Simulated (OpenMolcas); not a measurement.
Multiconfigurational calculation, with input and output: V²⁺

- system: V²⁺, among 6 point charges of −1.5 e at 2.12 Å, octahedron (Oh), whose field is part of the energies.
- method: state-averaged CASSCF, active space 3 electrons in the shell 3d, basis ANO-RCC-VTZP, DKH2 scalar Hamiltonian, spin-orbit coupling by RASSI with atomic mean-field integrals (OpenMolcas)

## Input
```
&GATEWAY
Coord
1

V 0.0 0.0 0.0
Basis=ANO-RCC-VTZP
Group=XYZ
NoMove
AngMom=0.0 0.0 0.0
AMFI
XField
3 Angstrom 0
2.120000 0.000000 0.000000 -1.500000
0.000000 2.120000 0.000000 -1.500000
0.000000 0.000000 2.120000 -1.500000
&SEWARD
&RASSCF
FileOrb=start.orb
Symmetry=1
Spin=4
nActEl=3 0 0
Inactive=3 6
Ras2=5 0
CIRoot=10 10 1
SDav=10
CIMx=300
Iter=120 100
PrWF=0.3
OrbListing=Nothing
MaxOrb=0
>>> COPY $Project.JobIph JOB001
&RASSCF
FileOrb=start.orb
Symmetry=1
Spin=2
nActEl=3 0 0
Inactive=3 6
Ras2=5 0
CIRoot=40 40 1
SDav=40
CIMx=300
Iter=120 100
PrWF=0.3
OrbListing=Nothing
MaxOrb=0
>>> COPY $Project.JobIph JOB002
&RASSI
NrOfJobIphs=2 10 40
1 2 3 4 5 6 7 8 9 10
1 2 3 4 5 6 7 8 9 10 11 12 13 14 15 16 17 18 19 20 21 22 23 24 25 26 27
28 29 30 31 32 33 34 35 36 37 38 39 40
IphNames
JOB001
JOB002
EJob
SpinOrbit
DIPRint=1.0
SOCoupling=1000.0
Subsets=2
Property=9
'ANGMOM' 1 'ANGMOM' 2 'ANGMOM' 3 'MLTPL  1' 1 'MLTPL  1' 2 'MLTPL  1' 3
'AMFI' 1 'AMFI' 2 'AMFI' 3
SOProperty=3
'ANGMOM' 1 'ANGMOM' 2 'ANGMOM' 3
```

The file start.orb holds starting orbitals from an earlier step. A driver script formed the levels outside the program, from RASSI's spin-orbit matrix and the active-space energies, averaged over the components of each term or state.

Run as:
```bash
OMP_NUM_THREADS=1 MOLCAS_MEM=1689 MOLCAS_PROJECT=a pymolcas a.inp > a.log  # once for each step of the input, in one work folder
```

## Output (extracts)
```
--- SEWARD ---
Basis set label: V.ANO-RCC...6S5P3D2F1G.

      Electronic valence basis set:
      ------------------
      Associated Effective Charge  23.000000 au
      Associated Actual Charge     23.000000 au
      Nuclear Model: Point charge

      Shell  nPrim  nBasis  Cartesian Spherical Contaminant
         s      21       6        X
         p      15       5        X
         d      10       3                 X
         f       6       2                 X
         g       4       1                 X
                  Relativistic Douglas-Kroll-Hess integrals:
                    - DKH order of Hamiltonian: 2
                    - DKH order of Properties : 0
                  Atomic mean-field integrals
--- RASSCF ---
Wave function specifications:
      -----------------------------

      Number of closed shell electrons          18
      Number of electrons in active shells       3
      Max number of holes in RAS1 space          0
      Max nr of electrons in RAS3 space          0
      Number of inactive orbitals                9
      Number of active orbitals                  5
      Number of secondary orbitals              45
      Spin quantum number                      1.5
      State symmetry                             1
Orbital specifications:
      -----------------------

      Symmetry species                           1   2
                                                ag  au
      Frozen orbitals                            0   0
      Inactive orbitals                          3   6
      Active orbitals                            5   0
      RAS1 orbitals                              0   0
      RAS2 orbitals                              5   0
      RAS3 orbitals                              0   0
      Secondary orbitals                        22  23
      Deleted orbitals                           0   0
      Number of basis functions                 30  29
      Number of CSFs                            10
      Number of root(s) required                10
      Iter CI   SX   CI       RASSCF       Energy    max ROT     max BLB   max BLB  Level Ln srch  Step   QN
          iter iter root      energy       change     param      element    value   shift minimum  type update
 Nr of preliminary CI iterations:   1
        1   1   10    0  -951.85461962    0.00E+00  -9.91E-02    6  12 2 -1.22E-01*  0.82   0.00    SX    NO
        2   1    9    0  -951.89324149   -3.86E-02* -3.24E-02    3  11 1 -5.33E-02*  0.91   0.00    SX    NO
        3   1    8    0  -951.89827948   -5.04E-03* -2.02E-02    6  14 1  1.67E-02*  0.91   0.00    SX    NO
        4   1    8    0  -951.89954447   -1.26E-03*  1.05E-02    8  16 1  8.43E-03*  0.92   0.00    SX    NO
        5   1    8    0  -951.89990441   -3.60E-04*  1.17E-02    8  16 1  4.57E-03*  0.92   2.16    LS   YES
        6   1    8    0  -951.90005009   -1.46E-04*  5.79E-04    6  15 2  1.42E-03*  0.92   1.04    QN   YES
        7   1    6    0  -951.90005205   -1.96E-06* -2.20E-04    5   8 2 -2.63E-04*  0.92   1.13    QN   YES
        8   1    7    0  -951.90005232   -2.70E-07* -1.13E-04    5  11 2  1.08E-04*  0.92   1.51    LS   YES
        9   1    7    0  -951.90005236   -3.50E-08*  1.06E-04    5  14 2 -1.52E-04*  0.92   1.00    QN   YES
       10   1    6    0  -951.90005240   -3.88E-08* -8.37E-05    4  13 2 -7.39E-05   0.92   1.79    QN   YES
       11   1    5    0  -951.90005241   -1.27E-08*  8.99E-06    4  10 2 -7.47E-06   0.92   1.05    QN   YES
       12   1    4    0  -951.90005241   -1.85E-10  -1.67E-06    5  11 2 -2.47E-06   0.92   1.23    QN   YES
      Convergence after 12 iterations
       13   1    4    0  -951.90005241   -1.23E-11  -1.67E-06    6  19 1  3.44E-07   0.92   1.23    QN   YES
      Natural orbitals and occupation numbers for root  1
      sym 1:   1.000000   1.000000  -0.000000   1.000000  -0.000000
      Natural orbitals and occupation numbers for root  2
      sym 1:   0.000651   0.999349   0.000651   1.000000   0.999349
      Natural orbitals and occupation numbers for root  3
      sym 1:   1.000000   0.970112   0.029888   0.029888   0.970112
::    RASSCF root number  1 Total energy:   -951.94570996
::    RASSCF root number  2 Total energy:   -951.92433594
::    RASSCF root number  3 Total energy:   -951.92433594
::    RASSCF root number  4 Total energy:   -951.92433594
::    RASSCF root number  5 Total energy:   -951.90763832
::    RASSCF root number  6 Total energy:   -951.90763832
::    RASSCF root number  7 Total energy:   -951.90763832
::    RASSCF root number  8 Total energy:   -951.85296379
::    RASSCF root number  9 Total energy:   -951.85296379
::    RASSCF root number 10 Total energy:   -951.85296379
--- RASSCF ---
Wave function specifications:
      -----------------------------

      Number of closed shell electrons          18
      Number of electrons in active shells       3
      Max number of holes in RAS1 space          0
      Max nr of electrons in RAS3 space          0
      Number of inactive orbitals                9
      Number of active orbitals                  5
      Number of secondary orbitals              45
      Spin quantum number                      0.5
      State symmetry                             1
Orbital specifications:
      -----------------------

      Symmetry species                           1   2
                                                ag  au
      Frozen orbitals                            0   0
      Inactive orbitals                          3   6
      Active orbitals                            5   0
      RAS1 orbitals                              0   0
      RAS2 orbitals                              5   0
      RAS3 orbitals                              0   0
      Secondary orbitals                        22  23
      Deleted orbitals                           0   0
      Number of basis functions                 30  29
      Number of CSFs                            40
      Number of root(s) required                40
      Iter CI   SX   CI       RASSCF       Energy    max ROT     max BLB   max BLB  Level Ln srch  Step   QN
          iter iter root      energy       change     param      element    value   shift minimum  type update
 Nr of preliminary CI iterations:   1
        1   1    7    0  -951.80504670    0.00E+00   1.39E-02    4  12 1 -1.10E-02*  0.91   0.00    SX    NO
        2   1    8    0  -951.80599265   -9.46E-04* -6.93E-03    6  12 2 -8.80E-03*  0.90   0.00    SX    NO
        3   1    8    0  -951.80627260   -2.80E-04*  4.70E-03    6  12 2 -3.45E-03*  0.90   0.00    SX    NO
        4   1    8    0  -951.80637808   -1.05E-04* -3.00E-03    6  12 2 -2.16E-03*  0.90   0.00    SX    NO
        5   1    8    0  -951.80641996   -4.19E-05* -4.42E-03    6  12 2 -1.25E-03*  0.90   2.50    LS   YES
        6   1    7    0  -951.80644749   -2.75E-05* -9.54E-04    6  14 1  2.65E-04*  0.89   1.17    QN   YES
        7   1    6    0  -951.80644881   -1.32E-06* -3.14E-04    6  14 1  2.12E-04*  0.89   1.29    QN   YES
        8   1    5    0  -951.80644907   -2.70E-07* -1.33E-04    6  14 1  8.56E-05   0.89   1.42    LS   YES
        9   1    6    0  -951.80644910   -2.63E-08* -8.67E-05    6  19 1  4.20E-05   0.89   1.00    QN   YES
       10   1    6    0  -951.80644913   -2.79E-08*  3.40E-05    6  19 1  2.02E-05   0.89   1.39    QN   YES
       11   1    5    0  -951.80644913   -3.11E-09  -8.97E-06    3  11 1  5.95E-06   0.89   1.07    QN   YES
      Convergence after 11 iterations
       12   1    5    0  -951.80644913   -1.46E-10  -8.97E-06    6  10 1  3.16E-06   0.89   1.07    QN   YES
      Natural orbitals and occupation numbers for root  1
      sym 1:   1.005453   0.087577   0.047780   0.928880   0.930311
      Natural orbitals and occupation numbers for root  2
      sym 1:   0.087577   0.047780   0.904309   0.980882   0.979451
      Natural orbitals and occupation numbers for root  3
      sym 1:   0.051097   0.173499   0.861520   0.956942   0.956942
::    RASSCF root number  1 Total energy:   -951.87234437
::    RASSCF root number  2 Total energy:   -951.87234436
::    RASSCF root number  3 Total energy:   -951.86943082
::    RASSCF root number  4 Total energy:   -951.86943082
::    RASSCF root number  5 Total energy:   -951.86943082
::    RASSCF root number  6 Total energy:   -951.86080386
::    RASSCF root number  7 Total energy:   -951.85399892
::    RASSCF root number  8 Total energy:   -951.85399892
::    RASSCF root number  9 Total energy:   -951.85399891
::    RASSCF root number 10 Total energy:   -951.84455494
::    RASSCF root number 11 Total energy:   -951.84455494
::    RASSCF root number 12 Total energy:   -951.84455494
::    RASSCF root number 13 Total energy:   -951.84320728
::    RASSCF root number 14 Total energy:   -951.84320727
::    RASSCF root number 15 Total energy:   -951.84320727
::    RASSCF root number 16 Total energy:   -951.83656742
::    RASSCF root number 17 Total energy:   -951.83656740
::    RASSCF root number 18 Total energy:   -951.82542556
::    RASSCF root number 19 Total energy:   -951.82542556
::    RASSCF root number 20 Total energy:   -951.82542556
::    RASSCF root number 21 Total energy:   -951.81968024
::    RASSCF root number 22 Total energy:   -951.81968023
::    RASSCF root number 23 Total energy:   -951.81968023
::    RASSCF root number 24 Total energy:   -951.81269703
::    RASSCF root number 25 Total energy:   -951.81269703
::    RASSCF root number 26 Total energy:   -951.81269702
::    RASSCF root number 27 Total energy:   -951.79726824
::    RASSCF root number 28 Total energy:   -951.79726822
::    RASSCF root number 29 Total energy:   -951.77548508
::    RASSCF root number 30 Total energy:   -951.77235037
--- RASSI ---
SPIN-FREE ENERGIES:
  (Shifted by EMIN (a.u.) =       -951.9457099551)

 SF State       Relative EMIN(au)   Rel lowest level(eV)    D:o, cm**(-1)      L_eff

     1             0.0000000000        0.0000000000              0.0000         3.0
     2             0.0213740125        0.5816165110           4691.0535         3.0
     3             0.0213740125        0.5816165110           4691.0535         3.0
     4             0.0213740125        0.5816165110           4691.0535         3.0
     5             0.0380716369        1.0359820180           8355.7585         3.0
     6             0.0380716369        1.0359820180           8355.7585         3.0
     7             0.0380716369        1.0359820180           8355.7585         3.0
    11             0.0733655873        1.9963793338          16101.8852         4.0
    12             0.0733655904        1.9963794178          16101.8859         4.0
    13             0.0762791333        2.0756609576          16741.3347         4.1
    14             0.0762791387        2.0756611063          16741.3359         4.1
    15             0.0762791387        2.0756611063          16741.3359         4.1
    16             0.0849060982        2.3104126319          18634.7346         4.0
    17             0.0917110397        2.4955845234          20128.2466         3.6
    18             0.0917110397        2.4955845234          20128.2466         3.6
    19             0.0917110411        2.4955845632          20128.2469         3.6
     8             0.0927461689        2.5237518251          20355.4312         1.1
     9             0.0927461689        2.5237518251          20355.4312         1.1
    10             0.0927461689        2.5237518251          20355.4312         1.1
    20             0.1011550115        2.7525680895          22200.9589         4.5
    21             0.1011550115        2.7525680895          22200.9589         4.5
    22             0.1011550130        2.7525681302          22200.9592         4.5
    23             0.1025026733        2.7892398355          22496.7364         3.8
    24             0.1025026847        2.7892401438          22496.7389         3.8
    25             0.1025026847        2.7892401438          22496.7389         3.8
    26             0.1091425399        2.9699198091          23954.0187         3.9
    27             0.1091425553        2.9699202275          23954.0221         3.9
    28             0.1202843970        3.2731051866          26399.3737         3.6
    29             0.1202844000        3.2731052667          26399.3743         3.6
    30             0.1202844000        3.2731052667          26399.3743         3.6
    31             0.1260297198        3.4294433842          27660.3263         4.6
    32             0.1260297283        3.4294436143          27660.3282         4.6
    33             0.1260297283        3.4294436143          27660.3282         4.6
    34             0.1330129257        3.6194660982          29192.9628         3.2
    35             0.1330129257        3.6194660982          29192.9628         3.2
    36             0.1330129304        3.6194662243          29192.9639         3.2
    37             0.1484417136        4.0393048040          32579.1904         3.6
    38             0.1484417302        4.0393052544          32579.1940         3.6
    39             0.1702248778        4.6320548998          37360.0423         3.0
    40             0.1733595827        4.7173545631          38048.0305         3.0
Eigenvalues of complex Hamiltonian:
   -----------------------------------
  (Shifted by EMIN (a.u.) =       -951.9457099551)

 SO State       Relative EMIN(au)   Rel lowest level(eV)    D:o, cm**(-1)     J-value

     1            -0.0000677585        0.0000000000              0.0000         2.7
     2            -0.0000677585        0.0000000000              0.0000         2.6
     3            -0.0000677585        0.0000000000              0.0000         2.8
     4            -0.0000677585        0.0000000000              0.0000         2.7
     5             0.0210257411        0.5739833651           4629.4881         2.5
     6             0.0210257411        0.5739833651           4629.4881         2.5
     7             0.0212319917        0.5795957302           4674.7548         2.6
     8             0.0212319917        0.5795957302           4674.7548         2.8
     9             0.0212319917        0.5795957302           4674.7548         2.8
    10             0.0212319917        0.5795957302           4674.7548         2.6
    11             0.0214775725        0.5862783229           4728.6536         2.6
    12             0.0214775725        0.5862783229           4728.6536         2.6
    13             0.0214775725        0.5862783229           4728.6536         3.0
    14             0.0214775725        0.5862783229           4728.6536         3.0
    15             0.0215479537        0.5881934954           4744.1005         2.9
    16             0.0215479537        0.5881934954           4744.1005         2.9
    17             0.0374855606        1.0218778712           8242.0009         2.3
    18             0.0374855606        1.0218778712           8242.0009         2.3
    19             0.0375422224        1.0234197177           8254.4367         2.4
    20             0.0375422224        1.0234197177           8254.4367         2.4
    21             0.0375422224        1.0234197177           8254.4367         2.4
    22             0.0375422224        1.0234197177           8254.4367         2.4
    23             0.0384716136        1.0487097394           8458.4145         3.5
    24             0.0384716136        1.0487097394           8458.4145         3.5
    25             0.0384716136        1.0487097392           8458.4145         2.6
    26             0.0384716136        1.0487097392           8458.4145         2.6
    27             0.0390180402        1.0635787663           8578.3413         3.4
    28             0.0390180402        1.0635787663           8578.3413         3.4
    29             0.0732856751        1.9960486140          16099.2178         3.4
    30             0.0732856751        1.9960486140          16099.2178         3.4
    31             0.0732856781        1.9960486953          16099.2185         2.8
    32             0.0732856781        1.9960486953          16099.2185         2.8
    33             0.0761507508        2.0740112954          16728.0292         3.0
    34             0.0761507508        2.0740112954          16728.0292         3.0
    35             0.0761507544        2.0740113934          16728.0300         3.8
    36             0.0761507544        2.0740113934          16728.0300         3.8
    37             0.0765107870        2.0838083810          16807.0481         3.1
    38             0.0765107870        2.0838083810          16807.0481         3.1
    39             0.0849977835        2.3147513198          18669.7285         3.3
    40             0.0849977835        2.3147513198          18669.7285         3.3
    41             0.0914577648        2.4905363665          20087.5305         2.6
Weights of the five most important spin-orbit-free states for each spin-orbit state.

 SO State  Total energy (au)           Spin-free states, spin, and weights
 -------------------------------------------------------------------------------------------------------
    1        -0.000068       1 1.5  0.9974    2 1.5  0.0010    3 1.5  0.0007    4 1.5  0.0007   17 0.5  0.0001
    2        -0.000068       1 1.5  0.9974    2 1.5  0.0011    3 1.5  0.0010    4 1.5  0.0004   18 0.5  0.0001
    3        -0.000068       1 1.5  0.9974    3 1.5  0.0010    4 1.5  0.0010    2 1.5  0.0004   19 0.5  0.0001
    4        -0.000068       1 1.5  0.9974    4 1.5  0.0012    2 1.5  0.0008    3 1.5  0.0005   17 0.5  0.0001
    5         0.021026       2 1.5  0.3331    3 1.5  0.3331    4 1.5  0.3331    7 1.5  0.0003    5 1.5  0.0003
    6         0.021026       2 1.5  0.3331    3 1.5  0.3331    4 1.5  0.3331    7 1.5  0.0003    5 1.5  0.0003
    7         0.021232       2 1.5  0.5489    4 1.5  0.2247    3 1.5  0.2210    1 1.5  0.0024    7 1.5  0.0011
    8         0.021232       3 1.5  0.4421    4 1.5  0.4384    2 1.5  0.1142    1 1.5  0.0024    6 1.5  0.0010
    9         0.021232       3 1.5  0.4428    4 1.5  0.4377    2 1.5  0.1141    1 1.5  0.0024    6 1.5  0.0010
   10         0.021232       2 1.5  0.5489    4 1.5  0.2254    3 1.5  0.2203    1 1.5  0.0024    7 1.5  0.0011
   11         0.021478       4 1.5  0.4431    3 1.5  0.4374    2 1.5  0.1151    7 1.5  0.0021    5 1.5  0.0010
   12         0.021478       4 1.5  0.4407    3 1.5  0.4399    2 1.5  0.1151    7 1.5  0.0021    5 1.5  0.0010
```

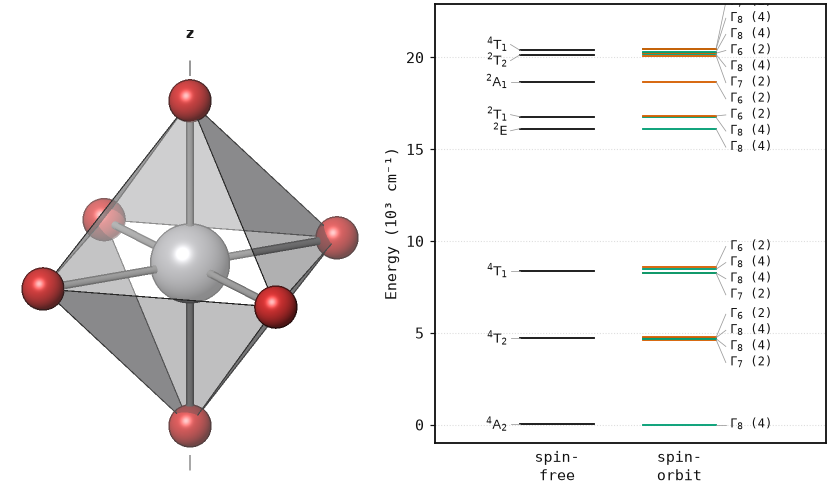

V²⁺ (3d³) among 6 point charges of −1.5 e at 2.12 Å, arranged as: octahedron (Oh), with its levels. Labels give the representation in O, Td, D4 or D3 as the site allows (double group for half-integer spin) where it could be assigned and, in brackets, the degeneracy; spin-free states, where drawn, share the zero of the spin-orbit levels. The ground level is Γ₈, 4-fold degenerate, 100 % from states of spin multiplicity 4. The next level lies at 4,630 cm⁻¹ (Γ₇). The lowest spin-free state is ⁴A₂, from the free-ion F term; of the same spin there follow at 4,690 cm⁻¹ (⁴T₂), 8,360 cm⁻¹ (⁴T₁) and 20,400 cm⁻¹ (⁴T₁) above it.

## Summary

| quantity | value |
| --- | --- |
| outcome | converged |
| energy of the lowest spin-free term | −951.94571 hartree |
| energy of the lowest spin-orbit level | −951.94578 hartree |
| largest spread among components of a term | 0.0 cm⁻¹ |
| hardware | 1 thread of Arm Neoverse V2, 24 GiB of memory available, shared host |
| wall time | 9.5 s |

## Remarks

Without dynamic correlation the splittings between terms come out too large, often by 20 to 50 %. Caveats: point charges lack covalency, field too small at true ligand charges.
